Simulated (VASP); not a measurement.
# Atoms in NbN

NbN (space group Fm3̄m, No. 225); a = 4.345 Å. Cell and atoms were relaxed with PBEsol with D3(BJ) dispersion in VASP.

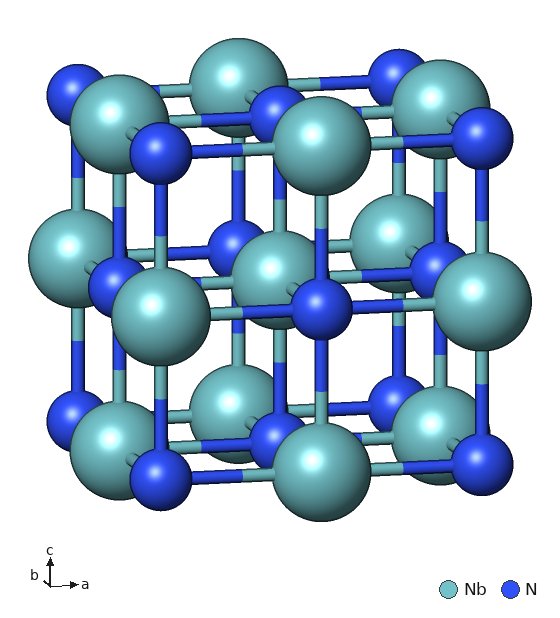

The picture shows more atoms than one cell owns: a corner is shared by eight cells, an edge by four and a face by two. That gives:

| element | place | drawn | share of each | atoms |
| --- | --- | --- | --- | --- |
| Nb | on an edge | 12 | 1/4 | 3 |
| Nb | inside | 1 | 1 | 1 |
| N | at a corner | 8 | 1/8 | 1 |
| N | on a face | 6 | 1/2 | 3 |

So the cell holds 4 Nb and 4 N, which is four formula units of NbN.

Its volume is 82.05 Å³ and the atoms in it weigh 427.65 u, so the density is 427.65 × 1.6605 / 82.05 = 8.65 g/cm³.

Measured cost: 1.8 min on 4 MPI ranks of AMD EPYC 7R43 (Zen 3), shared host (VASP, cell relaxation, PBEsol+D3(BJ), NbN, 2 atoms, k-mesh 18×18×18, cutoff 520 eV).
